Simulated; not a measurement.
## Single-point calculation, with input and output: Ta27SN26 (part 1 of 3)

Ta27SN26 (defect cell, 54 atoms in the cell), computed with DFT PBE, scalar-relativistic, plane waves, PAW, spin-polarised.

The structure derives from an entry of the Crystallography Open Database.

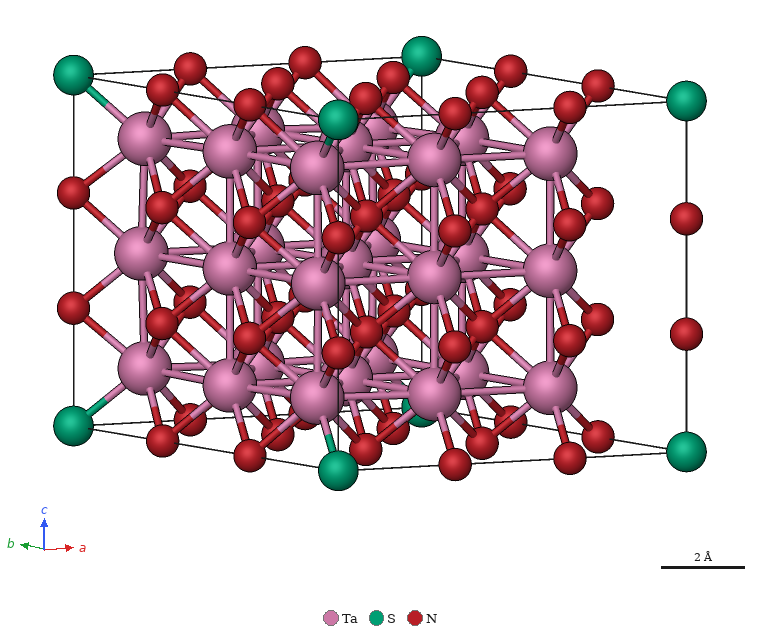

**Figure 1.** The structure as given in the input (ball-and-stick view of the cell of the calculation, seen at an oblique angle). An atom can appear more than once, as a periodic image. Near neighbours in the periodic cell (some may lie outside the picture): Ta has 5 N at 2.18 to 2.27 Å, 1 S at 2.32 Å and 8 Ta at 2.83 to 3.08 Å; Ta has 6 N at 2.21 to 2.23 Å and 8 Ta at 2.83 to 2.94 Å; S has 6 Ta at 2.32 Å; N has 6 Ta at 2.18 to 2.27 Å.

**Key numbers**

```tsv
quantity	value
outcome	converged
electrons treated	487
free energy	−279115.2275 eV
Fermi energy	20.773 eV
gap on the k-point mesh	none (metallic)
net moment of the cell	0.00 μB
integrated absolute moment	0.00 μB
largest force (length of the vector)	0.003 eV/Å
hardware	8 threads of AMD EPYC (Zen 3), 32 GiB of memory available, shared host
wall time	7.8 min (CPU time 59 min)
peak memory	7 GiB
```

Notes on the run: some starting moments were not kept; the structure was made exactly symmetric. Spin–orbit coupling is left out, which matters for Ta.

**Input**
```yaml
crystal:
  lattice:
    - [8.814, 0.0, 0.0]
    - [-4.407, 7.633148, 0.0]
    - [0.0, 0.0, 8.649]
  atoms:
    - { symbol: Ta, position: [0.1160975341, 0.232576194, 0.1732581794], spin: 0.2 }
    - { symbol: Ta, position: [0.1104292634, 0.2212397881, 0.5003860672] }
    - { symbol: Ta, position: [0.116095627, 0.2325752073, 0.8275198811], spin: 0.2 }
    - { symbol: Ta, position: [0.1108977879, 0.5553474105, 0.1671905213] }
    - { symbol: Ta, position: [0.1107955078, 0.5552965621, 0.5003901091] }
    - { symbol: Ta, position: [0.1108986194, 0.555350448, 0.8335881701] }
    - { symbol: Ta, position: [0.1160980338, 0.8833158591, 0.1732628456], spin: 0.2 }
    - { symbol: Ta, position: [0.1104282623, 0.8889857909, 0.500394256] }
    - { symbol: Ta, position: [0.1161002156, 0.8833198067, 0.8275203545], spin: 0.2 }
    - { symbol: Ta, position: [0.4442294146, 0.2220130557, 0.166879713] }
    - { symbol: Ta, position: [0.4448743193, 0.2223363073, 0.5003893191] }
    - { symbol: Ta, position: [0.4442280326, 0.2220110431, 0.8338984289] }
    - { symbol: Ta, position: [0.444074501, 0.555351927, 0.1671891036] }
    - { symbol: Ta, position: [0.4441218855, 0.5552986363, 0.5003880096] }
    - { symbol: Ta, position: [0.4440680777, 0.5553493301, 0.8335847732] }
    - { symbol: Ta, position: [0.4440734937, 0.8885201862, 0.1671916989] }
    - { symbol: Ta, position: [0.4441211461, 0.8886209677, 0.5003887529] }
    - { symbol: Ta, position: [0.4440654068, 0.8885184768, 0.8335863344] }
    - { symbol: Ta, position: [0.7774011005, 0.222010282, 0.1668778349] }
    - { symbol: Ta, position: [0.7770815115, 0.2223367884, 0.5003886942] }
    - { symbol: Ta, position: [0.7774053418, 0.2220110457, 0.8338964508] }
    - { symbol: Ta, position: [0.7774069697, 0.5551959992, 0.1668805709] }
    - { symbol: Ta, position: [0.7770825421, 0.5545452147, 0.5003894995] }
    - { symbol: Ta, position: [0.7774059759, 0.5551930472, 0.8338964956] }
    - { symbol: Ta, position: [0.7668363498, 0.8833197085, 0.1732597799], spin: 0.2 }
    - { symbol: Ta, position: [0.778175635, 0.8889862698, 0.5003825743] }
    - { symbol: Ta, position: [0.7668359913, 0.8833144923, 0.8275163525], spin: 0.2 }
    - { symbol: S, position: [-0.0003314436, -0.0002729561, 0.0003814181], spin: 0.2 }
    - { symbol: "N", position: [-0.0003191314, -0.0002615359, 0.3361339895] }
    - { symbol: "N", position: [-0.0003206905, -0.0002621043, 0.6646370691] }
    - { symbol: "N", position: [0.0013129756, 0.3356714551, 0.0003878228] }
    - { symbol: "N", position: [-0.0013010116, 0.3341455938, 0.33516597] }
    - { symbol: "N", position: [-0.0012969254, 0.3341424623, 0.6656067594] }
    - { symbol: "N", position: [0.0013125624, 0.6654358418, 0.0003880581] }
    - { symbol: "N", position: [-0.001297851, 0.6643533206, 0.3351721442] }
    - { symbol: "N", position: [-0.0012996642, 0.6643518171, 0.6656097548] }
    - { symbol: "N", position: [0.3339800794, -0.0018950563, 0.0003916228] }
    - { symbol: "N", position: [0.3350629544, 0.0007163923, 0.3351716048] }
    - { symbol: "N", position: [0.3350643798, 0.0007169083, 0.6656083924] }
    - { symbol: "N", position: [0.3339803414, 0.3356738083, 0.0003890624] }
    - { symbol: "N", position: [0.3350634842, 0.3341466568, 0.3351689059] }
    - { symbol: "N", position: [0.3350624001, 0.3341430115, 0.6656066354] }
    - { symbol: "N", position: [0.3330122243, 0.6664070158, 0.0003874965] }
    - { symbol: "N", position: [0.3330088649, 0.6664064459, 0.334441074] }
    - { symbol: "N", position: [0.3330130466, 0.6664041627, 0.6663341707] }
    - { symbol: "N", position: [0.6637411177, -0.0018978079, 0.0003853581] }
    - { symbol: "N", position: [0.6652716856, 0.0007184743, 0.3351672517] }
    - { symbol: "N", position: [0.66527589, 0.000713875, 0.6656047219] }
    - { symbol: "N", position: [0.666348372, 0.3330742115, 0.0003874132] }
    - { symbol: "N", position: [0.6663472435, 0.3330746233, 0.3327355796] }
    - { symbol: "N", position: [0.6663451848, 0.3330731877, 0.6680460198] }
    - { symbol: "N", position: [0.6637438527, 0.6654377854, 0.0003891858] }
    - { symbol: "N", position: [0.6652712815, 0.6643528365, 0.3351683501] }
    - { symbol: "N", position: [0.6652710994, 0.6643535168, 0.6656043672] }
magnetization:
  spin_polarized: true
basis:
  ecutwfc: 420
  fft_grid_basis: typed
kpoints:
  mp_grid: { grid: [3, 3, 2] }
hamiltonian:
  xc: pbe
  pseudopotentials: { kind: paw }
scf:
  occupations: { method: gaussian, width: 0.05 }
output:
  forces: true
  stress: false
  eigenvalues: true
  bader: true
  write_density: true
  volumetric_format: npy
  populations: true
```

Run as:
```bash
dft run input.yaml --threads 8 --pin off --max-ram 16384MiB --backend cpu --events-out ev --progress --plain --runs-dir out
```

**Log**
```
Warning: the atoms were moved onto the symmetric positions of the space group found under crystal.symmetry.tolerance 1.0e-5 (fractional; no operation is sought that the atoms, as they stand in a round, miss by more than twice it, and no atom is moved by as much as it), and the run uses the moved positions. Before a round's move an operation carried an atom to 1.18e-4 Å from where it should land, the largest such distance. Atom 27 (counting from 0) moved farthest, by 7.15e-5 Å; the longest move in fractions of the cell, of whichever atom, is 0.82 of the tolerance, in 2 rounds. To run the atoms as typed, lower crystal.symmetry.tolerance until the operations that they miss are no longer found, or set crystal.symmetry.detect: false (a key that needs symmetry detection or time reversal refuses this as the deck is read). The positions used, in the order of the run's atom list: position: [0.11609746097870371, 0.23257570065, 0.17325738931296297]; position: [0.11042950470370375, 0.2212397881, 0.5003882401629629]; position: [0.11609746097870371, 0.23257570065, 0.827519091012963]; position: [0.11089838207870373, 0.5553497788999999, 0.16718991056296295]; position: [0.1107957399537037, 0.5552975992, 0.5003882401629629]; position: [0.11089838207870373, 0.5553497788999999, 0.833586569762963]; position: [0.1160996379287037, 0.88331746665, 0.17325971978796295]; position: [0.11042905920370374, 0.8889860303499999, 0.5003882401629629]; position: [0.1160996379287037, 0.88331746665, 0.827516760537963]; position: [0.4442276938037037, 0.222011356625, 0.16687890721296297]; position: [0.4448744087537037, 0.22233654785, 0.5003882401629629]; position: [0.4442276938037037, 0.222011356625, 0.8338975731129629]; position: [0.4440706181287037, 0.5553497788999999, 0.16718991056296295]; position: [0.4441210805537037, 0.5552975992, 0.5003882401629629]; position: [0.4440706181287037, 0.5553497788999999, 0.833586569762963]; position: [0.44406927640370364, 0.8885193315, 0.16719092241296296]; position: [0.44412009450370377, 0.8886209677, 0.5003882401629629]; position: [0.44406927640370364, 0.8885193315, 0.833585557912963]; position: [0.7774028841287037, 0.222011356625, 0.16687890721296297]; position: [0.7770813604037037, 0.22233654785, 0.5003882401629629]; position: [0.7774028841287037, 0.222011356625, 0.8338975731129629]; position: [0.7774068722537036, 0.5551945232, 0.16688027781296294]; position: [0.7770822180037037, 0.5545452147, 0.5003882401629629]; position: [0.7774068722537036, 0.5551945232, 0.8338962025129629]; position: [0.7668370500287037, 0.88331746665, 0.17325971978796295]; position: [0.7781761924537037, 0.8889860303499999, 0.5003882401629629]; position: [0.7668370500287037, 0.88331746665, 0.827516760537963]; position: [-0.0003268673962962635, -0.0002729561, 0.0003882401629629646]; position: [-0.0003212993962962898, -0.0002618200999999781, 0.33613670036296295]; position: [-0.00032129939629629725, -0.0002618201000000219, 0.6646397799629629]; position: [0.0013128319037037253, 0.3356726317, 0.0003882401629629646]; position: [-0.0012989275962962518, 0.3341444311, 0.3351686104379629]; position: [-0.0012989275962963381, 0.3341444311, 0.6656078698879629]; position: [0.0013128582037036775, 0.6654368136, 0.0003882401629629646]; position: [-0.0012987750462962549, 0.66435287275, 0.33516983323796296]; position: [-0.0012987750462962766, 0.66435287275, 0.6656066470879629]; position: [0.3339801875537037, -0.0018964321000000364, 0.0003882401629629646]; position: [0.3350626376287037, 0.0007164124750000001, 0.3351696757129629]; position: [0.3350626376287037, 0.0007164124750000001, 0.665606804612963]; position: [0.3339790211037037, 0.3356726317, 0.0003882401629629646]; position: [0.3350625800037037, 0.3341444311, 0.3351686104379629]; position: [0.3350625800037037, 0.3341444311, 0.6656078698879629]; position: [0.33301311855370375, 0.6664070158, 0.0003882401629629646]; position: [0.33301226280370366, 0.6664053043, 0.33444169181296296]; position: [0.33301226280370366, 0.6664053043, 0.6663347885129629]; position: [0.6637426016537036, -0.0018964320999999636, 0.0003882401629629646]; position: [0.6652729961537037, 0.0007164124750000001, 0.3351696757129629]; position: [0.6652729961537037, 0.0007164124750000001, 0.665606804612963]; position: [0.6663467164037037, 0.3330742115, 0.0003882401629629646]; position: [0.6663465634037037, 0.3330739055, 0.33273302006296296]; position: [0.6663465634037037, 0.3330739055, 0.6680434602629629]; position: [0.6637431767037038, 0.6654368136, 0.0003882401629629646]; position: [0.6652708691037037, 0.66435287275, 0.33516983323796296]; position: [0.6652708691037037, 0.66435287275, 0.6656066470879629];
Warning: at least one further symmetry operation maps every atom of the structure, as the run holds it, onto an atom to within 2.37e-5 (fractional), and is not used: no operation is sought that the atoms, as the run holds them, miss by more than 2.00e-5, twice crystal.symmetry.tolerance (1.0e-5). The run uses 4 unitary operations. The run imposes no operation that its atoms and lattice do not hold. Figures that only the operations left out would make equal are not made equal, and some can differ by far more than the structure misses those operations by: interpolated phonon frequencies and what the tetrahedron methods give by atom among them (crystal.symmetry.tolerance lists what is known). If the more symmetric structure is meant (of a frozen-density pass: in the run whose state it reads), write the positions to more decimals or symmetrise them. If the atoms are displaced on purpose, the operation is rightly left out
Warning: 4 further operations each map every atom onto an atom to within the bar at which the run's group was sought, crystal.symmetry.tolerance = 1.0e-5 (fractional) or twice it, and were not used: together with those that the run uses (4 unitary) they do not form a group (the best of them misses by 1.68e-5). An atom lies off a symmetric position by an amount comparable with the tolerance. The run imposes no operation that its atoms and lattice do not hold. Figures that only the operations left out would make equal are not made equal, and some can differ by far more than the structure misses those operations by: interpolated phonon frequencies and what the tetrahedron methods give by atom among them (crystal.symmetry.tolerance lists what is known). The run uses more k-points than the symmetric structure would need; if that structure is meant (of a frozen-density pass: in the run whose state it reads), write the positions to more decimals or symmetrise them, or raise the tolerance and check the reported number of operations
Engine: dft, x86_64-unknown-linux-gnu
Pseudopotentials: kind: paw
Pseudopotential: Ta, paw, valence charge 13, recommended cutoff 420 eV (normal), Ta.paw
Pseudopotential: S, paw, valence charge 6, recommended cutoff 420 eV (normal), S.paw
Pseudopotential: N, paw, valence charge 5, recommended cutoff 420 eV (normal), N.paw
Functional definition: PBE
  parameter kappa = 0.804
  parameter beta = 0.06672455060314922
  exchange = pbe_x(kappa = kappa, mu = beta*pi^2/3)
  correlation = pbe_c(beta = beta)
Crystal: 54 atoms, lattice volume = 581.892 Å³
Basis set: ecut = 420 eV, 11435 PW (Γ), exchange–correlation on 120×120×120 points (8 copies of the dense FFT grid, shifted against one another)
Bands: 299, of which v1, the nominal top of the filled ones, is band 244 counted from 1 (243 counted from 0)
Symmetry: 4 space group operations
Space group: Amm2 (ITA 38), of the structure as read, at distance tolerance 8.3e-5 Å
Magnetic group: BNS 38.187 (UNI 285), of the structure as read, at distance tolerance 8.3e-5 Å
k-points: 8 of 18 (time reversal used)
Non-local potential: Ta, projectors of the file, l = 0: 3, l = 1: 2, l = 2: 2, l = 3: 1
Non-local potential: S, projectors of the file, l = 0: 2, l = 1: 2, l = 2: 2
Non-local potential: N, projectors of the file, l = 0: 2, l = 1: 2, l = 2: 1
PAW form: soft (Blöchl's): semilocal exchange-correlation on the pseudo side does not see the compensation charge
PAW one-centre angular grid: Ta, 590 points (default); XC on 64 Gauss nodes
PAW one-centre angular grid: S, 110 points (default); XC on 64 Gauss nodes
PAW one-centre angular grid: N, 110 points (default); XC on 64 Gauss nodes
Initial density: superposition of atomic densities (chi_scale 0.1, normalization cell, long waves kept (reshape's long-wave potential 0.15 eV rms))
Starting moments: Σ|m| = 1.4 μB on 7 of 54 sites
Initial wavefunctions: pseudopotential atomic-orbital guess
Functional: x = pbe(κ = 0.804, μ = 0.2195149727645171), c = pbe(β = 0.06672455060314922)
iter 1 solved again at ethr=2.19e-3 eV; its pass at ethr=3.10e-3 eV (dr2=1.07e1 eV) is discarded
```
